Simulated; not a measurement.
# C6H5NO2: vertical ionisation energy

Aim: the vertical ionisation energy of C6H5NO2, as cation minus neutral at the neutral's geometry, on several levels, and how well −ε(HOMO) stands in for it.

Program: an electronic-structure code, Gaussian basis. Level of theory: unrestricted cation, the program's frozen cores in correlated methods. These are calculated values, not measurements.

Levels to be run: UKS PBE-D4/def2-TZVPP; UKS r2SCAN-D4/def2-TZVPP; UKS PBE0-D4/def2-TZVPP; UKS B3LYP-D4/def2-TZVPP; UKS wB97X-V/def2-TZVPP; UKS wB97M-V/def2-TZVPP; UKS B2PLYP/def2-TZVPP; UHF-CCSD(T)/def2-TZVPP; UHF-MP2/def2-QZVPP; extrapolation to the limit; then −ε(HOMO) from the neutral's earlier runs with LDA (SPW92), PBE-D4, revPBE-D4, BLYP-D4, r2SCAN-D4, B97M-V, PBE0-D4, B3LYP-D4, r2SCANh-D4, r2SCAN0-D4, HSE06-D4, BHLYP-D4, CAM-B3LYP-D4, LC-ωPBE, ωB97X-V, ωB97M-V.

**1. The relaxed structure**

An earlier PBE0-D4 in a triple-zeta def2 set relaxation fixed the geometry.

SMILES `O=[N+]([O-])c1ccccc1`, 14 atoms, charge 0, spin multiplicity 1.

Atoms are counted from 1 here; the program's logs count them from 0.

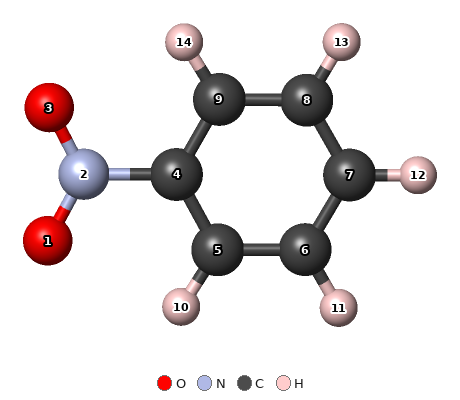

The geometry (oxygen red, nitrogen light blue, carbon dark grey, hydrogen pink); atoms are numbered from 1 in the order of the file.

**2. Cation, UKS PBE-D4/def2-TZVPP**

Input file in.yaml:

```yaml
crystal:
  periodic: [false, false, false]
  atoms:
    - {symbol: O, position_ang: [2.706726, -1.308398, -0.615299]}
    - {symbol: N, position_ang: [1.794448, -1.451795, 0.169319]}
    - {symbol: O, position_ang: [1.750513, -2.297702, 1.035894]}
    - {symbol: C, position_ang: [0.656878, -0.531535, 0.061949]}
    - {symbol: C, position_ang: [0.681999, 0.448278, -0.914661]}
    - {symbol: C, position_ang: [-0.394763, 1.313202, -1.009607]}
    - {symbol: C, position_ang: [-1.468398, 1.188049, -0.138544]}
    - {symbol: C, position_ang: [-1.471795, 0.196963, 0.833486]}
    - {symbol: C, position_ang: [-0.401967, -0.675068, 0.940968]}
    - {symbol: H, position_ang: [1.533837, 0.517803, -1.577008]}
    - {symbol: H, position_ang: [-0.395232, 2.087808, -1.766843]}
    - {symbol: H, position_ang: [-2.308637, 1.868008, -0.217734]}
    - {symbol: H, position_ang: [-2.311201, 0.102063, 1.511580]}
    - {symbol: H, position_ang: [-0.372409, -1.457666, 1.686512]}
basis:
  gaussian: {orbitals: def2-TZVPP}
total_charge: 1
magnetization: {spin_polarized: true, initial_magnetization: 1}
hamiltonian: {xc: pbe, dispersion: d4}
```

Run with:

```console
$ dft run in.yaml --threads 2 --pin off --events-out ev --progress --plain --max-ram 32768MiB --backend cuda --devices 0, --max-vram 18GiB
```

Output:

```text
Functional definition: PBE
  name "PBE"
  cite "Perdew, Burke & Ernzerhof, Phys. Rev. Lett. 77, 3865 (1996) doi:10.1103/PhysRevLett.77.3865"
  parent pbe
  parameter kappa = 0.804
  parameter beta = 0.06672455060314922
  exchange = pbe_x(kappa = kappa, mu = beta*pi^2/3)
  correlation = pbe_c(beta = beta)
1832 factors; their error is unknown
mean field evaluation 1: about -11845.0987 eV, gradient 6.4e1 eV
mean field evaluation 2: about -11742.7531 eV, gradient 1.4e2 eV
mean field evaluation 4: about -11861.8488 eV, gradient 2.8e1 eV
mean field evaluation 8: about -11863.0978 eV, gradient 2.2e1 eV
mean field evaluation 16: about -11866.1695 eV, gradient 8.8e-1 eV
mean field evaluation 32: about -11866.2630 eV, gradient 8.9e-4 eV
mean field evaluation 64: about -11866.0440 eV, gradient 5.5e0 eV
mean field evaluation 96: about -11865.8579 eV, gradient 1.3e0 eV
mean field -11866.26304132 eV, -436.0771235267 hartree, gradient 3.1e-6 eV, S^2 0.753961; 10 other end points of the search recorded, 0 dependent functions left out
reference -11866.26308076 eV, -436.0771249758 hartree; 32, 31 occupied and 317, 318 virtual orbitals, 1832 factors
Total energy: -11866.62842436 eV, -436.0905511054 hartree
```

It took 37 s on 1 × H100 (card shared with other runs) with 2 threads of AMD EPYC 7R13, shared host; peak host memory 0.97 GiB.

Less the neutral's -11876.3451 eV (earlier run), this gives 9.717 eV. ⟨S²⟩ = 0.754.

**3. Cation, UKS r2SCAN-D4/def2-TZVPP**

in.yaml, as its differences from that of step 2:

```diff
@@ -21,2 +21,2 @@
 magnetization: {spin_polarized: true, initial_magnetization: 1}
-hamiltonian: {xc: pbe, dispersion: d4}
+hamiltonian: {xc: r2scan, dispersion: d4}
```

The command is unchanged.

Output, shortened:

```text
Functional definition: r2SCAN
  name "r2SCAN"
  cite "Furness, Kaplan, Ning, Perdew & Sun, J. Phys. Chem. Lett. 11, 8208 (2020) doi:10.1021/acs.jpclett.0c02405"
  cite "Furness, Kaplan, Ning, Perdew & Sun, J. Phys. Chem. Lett. 11, 9248 (2020) doi:10.1021/acs.jpclett.0c03077"
  parent r2scan
[...]
1832 factors; their error is unknown
[...]
mean field -11873.40997378 eV, -436.3397684499 hartree, gradient 5.4e-6 eV, S^2 0.764244; 10 other end points of the search recorded, 0 dependent functions left out
reference -11873.40998662 eV, -436.3397689218 hartree; 32, 31 occupied and 317, 318 virtual orbitals, 1832 factors
Total energy: -11873.50450604 eV, -436.3432424465 hartree
```

Run time: 27 s. Hardware: 1 × H100 (card shared with other runs) with 2 threads of AMD EPYC 7R13, shared host; peak host memory 1.1 GiB.

Less the neutral's -11883.3331 eV (earlier run), this gives 9.829 eV. ⟨S²⟩ = 0.764.

**4. Cation, UKS PBE0-D4/def2-TZVPP**

in.yaml, as its differences from that of step 3:

```diff
@@ -21,2 +21,2 @@
 magnetization: {spin_polarized: true, initial_magnetization: 1}
-hamiltonian: {xc: r2scan, dispersion: d4}
+hamiltonian: {xc: pbe0, dispersion: d4}
```

The command is unchanged.

Output, shortened:

```text
Functional definition: PBE0
  name "PBE0"
  cite "Adamo & Barone, J. Chem. Phys. 110, 6158 (1999) doi:10.1063/1.478522"
  cite "Perdew, Burke & Ernzerhof, Phys. Rev. Lett. 77, 3865 (1996) doi:10.1103/PhysRevLett.77.3865"
  parent pbe
[...]
1832 factors; their error is unknown
[...]
mean field -11865.94132370 eV, -436.0653006222 hartree, gradient 1.7e-6 eV, S^2 0.770194; 9 other end points of the search recorded, 0 dependent functions left out
reference -11865.94135391 eV, -436.0653017322 hartree; 32, 31 occupied and 317, 318 virtual orbitals, 1832 factors
Total energy: -11866.24889661 eV, -436.0766037182 hartree
```

Wall time 18 s (1 × H100 (card shared with other runs) with 2 threads of AMD EPYC 7R13, shared host); peak host memory 0.97 GiB.

Less the neutral's -11876.2853 eV (earlier run), this gives 10.036 eV. ⟨S²⟩ = 0.770.

**5. Cation, UKS B3LYP-D4/def2-TZVPP**

in.yaml, as its differences from that of step 4:

```diff
@@ -21,2 +21,2 @@
 magnetization: {spin_polarized: true, initial_magnetization: 1}
-hamiltonian: {xc: pbe0, dispersion: d4}
+hamiltonian: {xc: {name: B3LYP}, dispersion: d4}
```

Launched as before.

Output, shortened:

```text
Functional definition: B3LYP
  name "B3LYP"
  cite "Stephens, Devlin, Chabalowski & Frisch, J. Phys. Chem. 98, 11623 (1994) doi:10.1021/j100096a001"
  cite "Becke, Phys. Rev. A 38, 3098 (1988) doi:10.1103/PhysRevA.38.3098"
  cite "Lee, Yang & Parr, Phys. Rev. B 37, 785 (1988) doi:10.1103/PhysRevB.37.785"
  cite "Vosko, Wilk & Nusair, Can. J. Phys. 58, 1200 (1980) doi:10.1139/p80-159"
[...]
1832 factors; their error is unknown
[...]
mean field -11879.43182022 eV, -436.5610672251 hartree, gradient 6.3e-6 eV, S^2 0.763283; 10 other end points of the search recorded, 0 dependent functions left out
reference -11879.43209906 eV, -436.5610774723 hartree; 32, 31 occupied and 317, 318 virtual orbitals, 1832 factors
Total energy: -11880.01586563 eV, -436.5825304980 hartree
```

It took 40 s on 1 × H100 (card shared with other runs) with 2 threads of AMD EPYC 7R13, shared host; peak host memory 0.96 GiB.

The neutral molecule at this level: -11890.0649 eV. Difference: 10.049 eV. ⟨S²⟩ = 0.763.

**6. Cation, UKS wB97X-V/def2-TZVPP**

in.yaml, as its differences from that of step 5:

```diff
@@ -21,2 +21,2 @@
 magnetization: {spin_polarized: true, initial_magnetization: 1}
-hamiltonian: {xc: {name: B3LYP}, dispersion: d4}
+hamiltonian: {xc: {name: wB97X-V}}
```

Same command.

Output, shortened:

```text
Functional definition: wB97X-V
  name "wB97X-V"
  cite "Mardirossian & Head-Gordon, Phys. Chem. Chem. Phys. 16, 9904 (2014) doi:10.1039/C3CP54374A"
  cite "Becke, J. Chem. Phys. 107, 8554 (1997) doi:10.1063/1.475007"
  cite "Vydrov & Van Voorhis, J. Chem. Phys. 133, 244103 (2010) doi:10.1063/1.3521275"
[...]
      + integral(e_c_pw_opposite_spin*poly(b97_u_opposite, cos0, cos1)) + vv10(b, c)
1832 factors; their error is unknown
421 factors; integrals over basis functions are off by at most 4.7e-6 eV
[...]
mean field -11875.56824358 eV, -436.4190834024 hartree, gradient 6.5e-6 eV, S^2 0.774359; 4 other end points of the search recorded, 0 dependent functions left out
reference -11875.56824174 eV, -436.4190833346 hartree; 32, 31 occupied and 317, 318 virtual orbitals, 1832 factors
Total energy: -11875.56824174 eV, -436.4190833346 hartree
```

Run time: 29 s. Hardware: 1 × H100 (card shared with other runs) with 2 threads of AMD EPYC 7R13, shared host; peak host memory 1.1 GiB.

The neutral molecule at this level: -11885.6309 eV. Difference: 10.063 eV. ⟨S²⟩ = 0.774.

**7. Cation, UKS wB97M-V/def2-TZVPP**

in.yaml, as its differences from that of step 6:

```diff
@@ -21,2 +21,2 @@
 magnetization: {spin_polarized: true, initial_magnetization: 1}
-hamiltonian: {xc: {name: wB97X-V}}
+hamiltonian: {xc: {name: wB97M-V}}
```

Same command.

Output, shortened:

```text
Functional definition: wB97M-V
  name "wB97M-V"
  cite "Mardirossian & Head-Gordon, J. Chem. Phys. 144, 214110 (2016) doi:10.1063/1.4952647"
  cite "Becke, J. Chem. Phys. 107, 8554 (1997) doi:10.1063/1.475007"
  cite "Vydrov & Van Voorhis, J. Chem. Phys. 133, 244103 (2010) doi:10.1063/1.3521275"
  # Of w^i u^j: cxij and so on, Table III.
[...]
  gx(w, u) = 1 - cx + cx01*u + cx10*w
  gss(w, u) = css00 + css04*u^4 + css10*w + css20*w^2 + css43*w^4*u^3
  gos(w, u) = cos00 + cos10*w + (cos20 + cos21*u)*w^2 + (cos60 + cos61*u)*w^6
[...]
      + integral(e_c_pw_mod_opposite_spin*gos(b97_w_opposite, b97_u_opposite)) + vv10(b, c)
1832 factors; their error is unknown
421 factors; integrals over basis functions are off by at most 4.7e-6 eV
[...]
mean field -11875.36637706 eV, -436.4116649446 hartree, gradient 1.0e-5 eV, S^2 0.769758; 4 other end points of the search recorded, 0 dependent functions left out
reference -11875.36642308 eV, -436.4116666358 hartree; 32, 31 occupied and 317, 318 virtual orbitals, 1832 factors
Total energy: -11875.36642308 eV, -436.4116666358 hartree
```

Run time: 30 s. Hardware: 1 × H100 (card shared with other runs) with 2 threads of AMD EPYC 7R13, shared host; peak host memory 1.2 GiB.

Less the neutral's -11885.4292 eV (earlier run), this gives 10.063 eV. ⟨S²⟩ = 0.770.

**8. Cation, UKS B2PLYP (frozen core)/def2-TZVPP**

in.yaml, as its differences from that of step 7:

```diff
@@ -21,2 +21,2 @@
 magnetization: {spin_polarized: true, initial_magnetization: 1}
-hamiltonian: {xc: {name: wB97M-V}}
+hamiltonian: {xc: {name: B2PLYP}}
```

Same command.

Output, shortened:

```text
Functional definition: B2PLYP
  name "B2PLYP"
  cite "Grimme, J. Chem. Phys. 124, 034108 (2006) doi:10.1063/1.2148954"
  cite "Becke, Phys. Rev. A 38, 3098 (1988) doi:10.1103/PhysRevA.38.3098"
  cite "Lee, Yang & Parr, Phys. Rev. B 37, 785 (1988) doi:10.1103/PhysRevB.37.785"
[...]
2167 factors; integrals over basis functions are off by at most 9.3e-4 eV
[...]
mean field -11856.11353722 eV, -435.7041361305 hartree, gradient 2.9e-8 eV, S^2 0.805798; 8 other end points of the search recorded, 0 dependent functions left out
9 core orbitals not correlated: weight in the atoms' cores, before any rotation towards them, 1.000 or more for the frozen orbitals, at most 0.000 for the correlated occupied ones
reference -11856.11371465 eV, -435.7041426509 hartree; 23, 22 occupied and 317, 318 virtual orbitals, 2167 factors
second order -52.05964028 eV of doubles, -0.00000000 eV of singles
Total energy: -11870.16981753 eV, -436.2206949040 hartree
```

Run time: 30 s. Hardware: 1 × H100 (card shared with other runs) with 2 threads of AMD EPYC 7R13, shared host; peak host memory 1.7 GiB.

The neutral molecule at this level: -11880.2332 eV. Difference: 10.063 eV. ⟨S²⟩ = 0.806.

**9. Cation, UHF-CCSD(T)/def2-TZVPP**

in.yaml, as its differences from that of step 8:

```diff
@@ -21,2 +21,3 @@
 magnetization: {spin_polarized: true, initial_magnetization: 1}
-hamiltonian: {xc: {name: B2PLYP}}
+correlation: {method: ccsd_t}
+scf: {omitted_lower_state_checks: [cluster_reference]}
```

Same command.

Output, shortened:

```text
Functional definition: HF
  name "HF"
  cite "Fock, Z. Phys. 61, 126 (1930) doi:10.1007/BF01340294"
  parent pbe
[...]
2167 factors; integrals over basis functions are off by at most 9.3e-4 eV
[...]
mean field -11810.72845172 eV, -434.0362650013 hartree, gradient 2.0e-6 eV, S^2 1.493019; 16 other end points of the search recorded, 0 dependent functions left out
9 core orbitals not correlated: weight in the atoms' cores, before any rotation towards them, 1.000 or more for the frozen orbitals, at most 0.000 for the correlated occupied ones
reference -11810.72845172 eV, -434.0362650013 hartree; 23, 22 occupied and 317, 318 virtual orbitals, 2167 factors
second order -40.50982973 eV of doubles, -0.00000000 eV of singles
cycle   1  -40.28345294 eV  change    2.3e-1 eV  update   1.8e-1
[...]
cycle  23  -42.22393075 eV  change   -3.5e-5 eV  update   2.3e-5
perturbative correction -2.26235692 eV, -0.0831400832 hartree
Total energy: -11855.21473939 eV, -435.6711059193 hartree
Checks for a lower state left out: cluster_reference
```

Wall time 2.4 min (1 × H100 (card shared with other runs) with 2 threads of AMD EPYC 7R13, shared host); peak host memory 2.5 GiB.

Less the neutral's -11865.4962 eV (earlier run), this gives 10.281 eV. ⟨S²⟩ = 1.493. T1 = 0.044 (report).

**10. Cation, UHF-MP2/def2-QZVPP**

in.yaml, as its differences from that of step 9:

```diff
@@ -18,6 +18,6 @@
 basis:
-  gaussian: {orbitals: def2-TZVPP}
+  gaussian: {orbitals: "def2-QZVPP.json"}
 total_charge: 1
 magnetization: {spin_polarized: true, initial_magnetization: 1}
-correlation: {method: ccsd_t}
+correlation: {method: mp2}
 scf: {omitted_lower_state_checks: [cluster_reference]}
```

Same command.

Output, shortened:

```text
Functional definition: HF
  name "HF"
  cite "Fock, Z. Phys. 61, 126 (1930) doi:10.1007/BF01340294"
  parent pbe
[...]
4086 factors; integrals over basis functions are off by at most 9.2e-4 eV
[...]
mean field -11811.24209927 eV, -434.0551412009 hartree, gradient 2.5e-6 eV, S^2 1.491910; 16 other end points of the search recorded, 0 dependent functions left out
9 core orbitals not correlated: weight in the atoms' cores, before any rotation towards them, 1.000 or more for the frozen orbitals, at most 0.000 for the correlated occupied ones
reference -11811.24209927 eV, -434.0551412009 hartree; 23, 22 occupied and 631, 632 virtual orbitals, 4086 factors
second order -43.42984079 eV of doubles, -0.00000000 eV of singles
Total energy: -11854.67194006 eV, -435.6511584119 hartree
Checks for a lower state left out: cluster_reference
```

Run time: 46 s. Hardware: 1 × H100 (card shared with other runs) with 2 threads of AMD EPYC 7R13, shared host; peak host memory 1.4 GiB.

Less the neutral's -11866.5539 eV (earlier run), this gives 11.882 eV. ⟨S²⟩ = 1.492.

**11. Extrapolating to the complete basis**

This step is arithmetic on the last runs, with X = 3 and 4: exp(−7.88√X) for Hartree-Fock, X^−2.97 for correlation; only MP2 was run in the larger set, so CCSD(T) minus MP2 is added from the smaller one.

```csv
level,energy at the limit (eV)
HF,-11811.3128
MP2,-11856.9057
CCSD,-11858.6198
CCSD(T),-11860.8821
```

The neutral's limit, from its own earlier runs, is -11871.3323 eV in the additive form (MP2 limit plus CCSD(T) minus MP2 in triple zeta), in which the cation has -11860.8821 eV.

**12. The ladder**

```csv
method,ionisation energy (eV)
PBE-D4,9.72
r2SCAN-D4,9.83
PBE0-D4,10.04
B3LYP-D4,10.05
ωB97X-V,10.06
ωB97M-V,10.06
B2PLYP,10.06
HF/def2-TZVPP,8.37
MP2/def2-TZVPP,11.79
CCSD/def2-TZVPP,10.16
CCSD(T)/def2-TZVPP,10.28
```

For comparison, −ε(HOMO) of the neutral from earlier runs:

```csv
functional,−ε(HOMO) (eV),by energy difference (eV)
LDA (SPW92),6.99,
PBE-D4,6.74,9.72
revPBE-D4,6.65,
BLYP-D4,6.64,
r2SCAN-D4,7.13,9.83
B97M-V,7.24,
PBE0-D4,8.13,10.04
B3LYP-D4,7.90,10.05
r2SCANh-D4,7.69,
r2SCAN0-D4,8.27,
HSE06-D4,7.73,
BHLYP-D4,8.94,
CAM-B3LYP-D4,9.35,
LC-ωPBE,10.66,
ωB97X-V,10.29,10.06
ωB97M-V,10.22,10.06
```

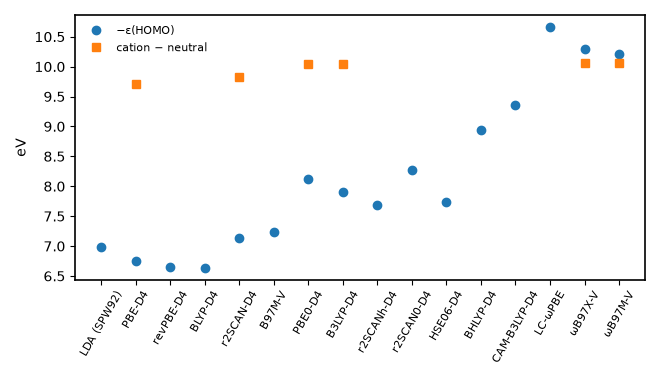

Orbital estimates and energy differences by functional.

**13. Outcome**

| quantity | value |
| --- | --- |
| range over the levels of the table | 8.37 to 11.79 eV |
| −ε(HOMO) of PBE | 6.74 eV |
| T1 of the cation | 0.044 |

Without a sound coupled-cluster reference the levels can only be compared: they span 3.42 eV. The cation's T1 (from the report) is 0.044, near the customary mark of 0.045 for open shells, so the coupled-cluster value is less safe.
